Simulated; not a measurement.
**MgRh: single-point calculation**

MgRh (2 atoms in the cell), computed with DFT PBE, scalar-relativistic, plane waves, PAW, no spin polarisation.

The structure derives from an entry of the Crystallography Open Database. It belongs to a series of runs on one base structure; here: bands on a fine mesh, Fermi surface.

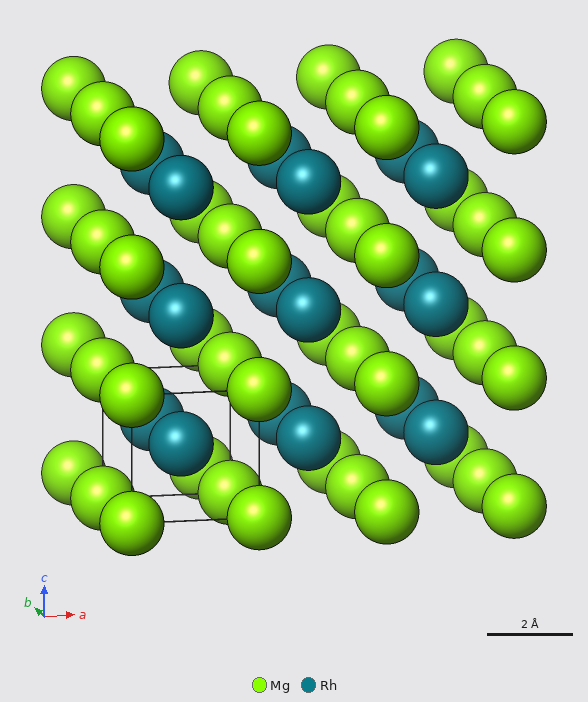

The input geometry (spheres-only view of the cell of the calculation, repeated 3 × 2 × 3, seen slightly off an axis). An atom can appear more than once, as a periodic image.

Key numbers:

| quantity | value |
| --- | --- |
| outcome | converged |
| space group (tolerance 0.01 Å) | Pm-3m (221) |
| electrons treated | 27 |
| free energy | −8327.5653 eV |
| Fermi energy | 13.920 eV |
| gap on the k-point mesh | none (metallic) |
| pressure | 2.62 GPa |
| largest force (length of the vector) | under 0.001 eV/Å |
| hardware | 4 threads of AMD EPYC (Zen 5), 32 GiB of memory available, shared host |
| wall time | 0.9 s (CPU time 2.9 s) |
| peak memory | 0.45 GiB |

Input file:
```yaml
crystal:
  lattice:
    - [3.0991985441, 0.0, 0.0]
    - [0.0, 3.0991985441, 0.0]
    - [0.0, 0.0, 3.0991985441]
  atoms:
    - { symbol: Mg, position: [0.0, 0.0, 0.0] }
    - { symbol: Rh, position: [0.5, 0.5, 0.5] }
basis:
  ecutwfc: 420
  ecutrho_ratio: 4
kpoints:
  mp_grid: { grid: [12, 12, 12] }
hamiltonian:
  xc: pbe
scf:
  occupations: { method: gaussian, width: 0.05 }
output:
  forces: true
  stress: true
  eigenvalues: true
  eigenstates:
    nscf_kmesh: { grid: [20, 20, 20] }
    de_dk: true
    e_range: [-2.5, 2.5]
  write_density: true
  write_potential: true
  elf: true
  volumetric_format: npy
```

Launched with:
```bash
dft run input.yaml --threads 4 --pin off --max-ram 9216MiB --backend cpu --events-out ev --progress --plain --runs-dir out
```

The program's output:
```
Engine: dft, x86_64-unknown-linux-gnu
Pseudopotentials: kind: paw
Pseudopotential: Mg, paw, valence charge 10, recommended cutoff 420 eV (normal), Mg.paw
Pseudopotential: Rh, paw, valence charge 17, recommended cutoff 420 eV (normal), Rh.paw
Functional definition: PBE
  parameter kappa = 0.804
  parameter beta = 0.06672455060314922
  exchange = pbe_x(kappa = kappa, mu = beta*pi^2/3)
  correlation = pbe_c(beta = beta)
Crystal: 2 atoms, lattice volume = 29.768 Å³
Basis set: ecut = 420 eV, 587 PW (Γ), exchange–correlation on 48×48×48 points (8 copies of the dense FFT grid, shifted against one another)
Bands: 18, of which v1, the nominal top of the filled ones, is band 14 counted from 1 (13 counted from 0)
Symmetry: 48 space group operations
Space group: Pm-3m (ITA 221), of the structure as read, at distance tolerance 3.1e-5 Å
k-points: 84 of 1728
Non-local potential: Mg, projectors of the file, l = 0: 3, l = 1: 2, l = 2: 1
Non-local potential: Rh, projectors of the file, l = 0: 3, l = 1: 2, l = 2: 2, l = 3: 1
PAW form: soft (Blöchl's): semilocal exchange-correlation on the pseudo side does not see the compensation charge
PAW one-centre angular grid: Mg, 110 points (default); XC on 64 Gauss nodes
PAW one-centre angular grid: Rh, 590 points (default); XC on 64 Gauss nodes
Initial density: superposition of atomic densities (neutral atoms: chi_scale 0, normalization atom), corrected by the library's trained network
Initial wavefunctions: pseudopotential atomic-orbital guess
Functional: x = pbe(κ = 0.804, μ = 0.2195149727645171), c = pbe(β = 0.06672455060314922)
SCF iter   1: F=—  HF=-8327.564494 eV  |F-HF|=—  |Δ(HF+E_count)|=         —  Δρ=3.39e-3  dr2=3.83e-3  ethr=1.77e-3  ⟨swp⟩=5.2  Hψ=6713  notcnv=0
preconditioner: auto → none  [metal: Δε(μ)=0.040 eV  Ē_g=8.943 eV  σ=0.050 eV  W_gap=0.39  n_scr=6 (ndim 8)  ℏωp=22.6 eV  f_vac=0.000  D(μ)=0.77/eV (n_scr^D=6)  sad-step TF]
SCF iter   2: F=—  HF=-8327.565662 eV  |F-HF|=—  |Δ(HF+E_count)|=   1.17e-3  Δρ=2.26e-3  dr2=2.00e-3  ethr=1.42e-5  ⟨swp⟩=2.0  Hψ=2604  notcnv=0
SCF iter   3: F=—  HF=-8327.565304 eV  |F-HF|=—  |Δ(HF+E_count)|=   3.58e-4  Δρ=4.81e-4  dr2=1.16e-4  ethr=7.40e-6  ⟨swp⟩=1.2  Hψ=1528  notcnv=0
SCF iter   4: F=—  HF=-8327.565290 eV  |F-HF|=—  |Δ(HF+E_count)|=   1.41e-5  Δρ=2.49e-4  dr2=2.67e-5  ethr=4.28e-7  ⟨swp⟩=2.0  Hψ=1893  notcnv=0
SCF iter   5: F=—  HF=-8327.565286 eV  |F-HF|=—  |Δ(HF+E_count)|=   3.58e-6  Δρ=7.77e-5  dr2=2.86e-6  ethr=9.88e-8  ⟨swp⟩=1.2  Hψ=1512  notcnv=0
SCF iter   6: F=—  HF=-8327.565287 eV  |F-HF|=—  |Δ(HF+E_count)|=   8.00e-7  Δρ=1.47e-5  dr2=9.44e-8  ethr=1.06e-8  ⟨swp⟩=2.0  Hψ=1661  notcnv=0
SCF iter   7: F=—  HF=-8327.565287 eV  |F-HF|=—  |Δ(HF+E_count)|=   1.75e-8  Δρ=7.08e-7  dr2=2.35e-10  ethr=3.50e-10  ⟨swp⟩=2.0  Hψ=1797  notcnv=0
SCF iter   8: F=-8327.565287 eV  HF=-8327.565287 eV  |F-HF|=1.82e-12  |Δ(HF+E_count)|=  1.09e-11  Δρ=4.62e-8  dr2=5.96e-13  ethr=1.00e-12  ⟨swp⟩=5.3  Hψ=7074  notcnv=0
SCF 1 converged in 8 iterations: F = -8327.565287 eV  dr2 = 5.96e-13
  greatest PAW one-centre occupation: 1.000 electrons in one spin orbital (limit 2), on the Mg atom at site 0 (counted from 0), in its partial waves of l = 0
```

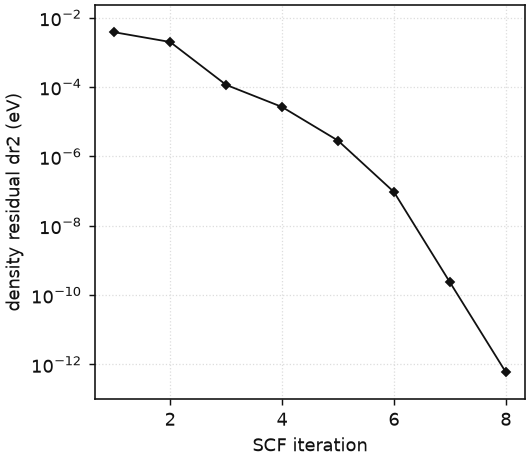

Convergence of the self-consistent field: density residual dr2 against the SCF iteration. The residual falls at every step.

```
NSCF: frozen V_eff on 286 k-points
SCF converged after 8 iterations
Free energy (F): -8327.565287 eV
Harris-Foulkes:  -8327.565287 eV  (|F-HF|=1.82e-12)
Internal energy: -8327.564466 eV  (E = F + TS)
E sigma→0 (E₀):  -8327.564877 eV
Entropy (-TS):   -0.000820 eV (-0.410 meV/atom)
Fermi energy:    13.919897 eV
--- Per-component energies (eV) ---
  E_band       = -464.182442
  E_kinetic    = 653.428934
  E_local      = -3255.357835  (includes V_loc(G=0)·N_el)
  E_nonlocal   = 452.714942
  E_hartree    = 1151.106245
  E_xc         = -251.961265
  E_vxc        = -317.332570  (∫ρ·V_xc dr)
  E_paw        = -3880.025178  (= ΣΔE_a)
  E_vpaw       = -299.849322  (= ΣTr[D̂ρ^β])
  E_aug_tail   = 0.000881  (compensation charges beyond the density's cutoff)
  E_ewald      = -3197.471191
  E_smearing   = -0.000820  (= −TS)
  E_closure    = 0.000000  (closes the sum)
  Σ components = -8327.565287   (vs F -8327.565287, Δ=0.00e0)
--- Forces (eV/Å), atoms counted from 1 ---
  atom   1  Mg    -0.00000000     0.00000000     0.00000000
  atom   2  Rh     0.00000000    -0.00000000    -0.00000000
  max |Σ_I F_I| component: 1.77e-28 eV/Å
--- Stress (GPa, compression-positive) ---
        2.622714       0.000000       0.000000
       -0.000000       2.622714       0.000000
       -0.000000       0.000000       2.622714
  P = ⅓ Tr σ = 2.6227 GPa (26.227 kbar)
--- Band table (eV; the first three rows and the last of 84) ---
  k-point 0: bands = ["-63.3408", "-60.0936", "-31.2336", "-31.2336", "-31.2336", "-26.8377", "-26.8377", "-26.8377", "6.9404", "11.0304", "11.0304", "13.7154", "13.7154", "13.7154", "22.2545", "22.2545", "22.2545", "25.3648"]
  k-point 1: bands = ["-63.3403", "-60.0935", "-31.2396", "-31.2329", "-31.2329", "-26.8397", "-26.8378", "-26.8378", "7.0637", "11.0610", "11.0874", "13.6330", "13.6330", "13.7246", "21.3684", "22.4354", "22.4354", "25.2029"]
  k-point 2: bands = ["-63.3392", "-60.0933", "-31.2560", "-31.2311", "-31.2311", "-26.8451", "-26.8380", "-26.8380", "7.4241", "11.1464", "11.2398", "13.4196", "13.4196", "13.7498", "19.7807", "22.9393", "22.9393", "24.7732"]
  k-point 83: bands = ["-63.3232", "-60.0893", "-31.3048", "-31.3048", "-31.3048", "-26.8625", "-26.8625", "-26.8625", "10.8168", "10.8168", "10.8168", "14.6652", "14.6652", "18.5264", "18.5264", "18.5264", "21.3988", "23.0531"]
--- Fermi surface from the table of eigenstates, both spin states counted (twice the sheets' area in a run without spin) ---
  How far the three rows differ hints at the mesh's error and does not bound it.
  reading                E - E_F (eV)   area (Å⁻²)  resistivity times mean free path along x, y, z (Ω·m²), under one mean free path over the surface
  by tetrahedra               -0.0216       38.850  7.8692e-16  7.8692e-16  7.8692e-16
  by the states' slopes  not read: the table lacks a row of a band that the level cuts (widen output.eigenstates.e_range, raise output.eigenstates.top_band)
  on every second point       -0.0304       38.744  7.8906e-16  7.8906e-16  7.8906e-16
```

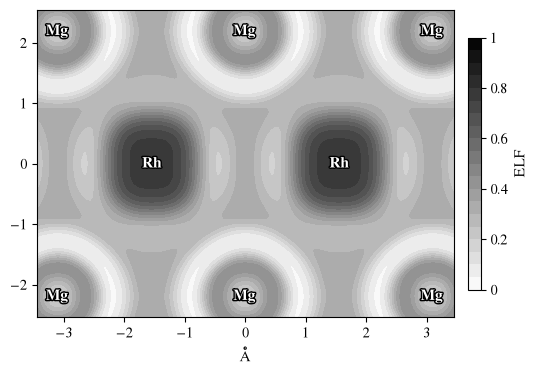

ELF on the (101̄) plane of the conventional cell. Mg–Rh (2.68 Å): the ELF is about 0.30 at the midpoint (no shared electron pair). The strong features right at Rh lie inside the PAW spheres (semicore, d or f shells) and say nothing about bonding. The fields are those of the smooth PAW valence density.

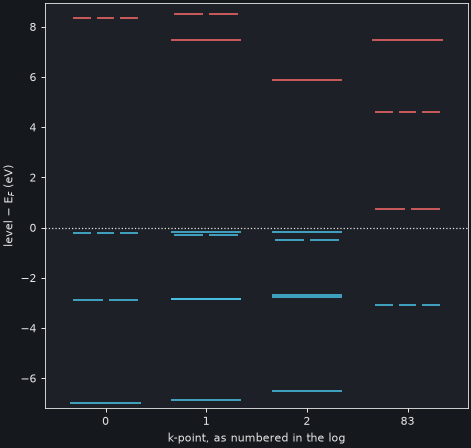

Kohn–Sham levels near the Fermi level (dotted) at the few k-points that the log prints; levels within 0.02 eV of each other stand side by side. The system is metallic on the full mesh.
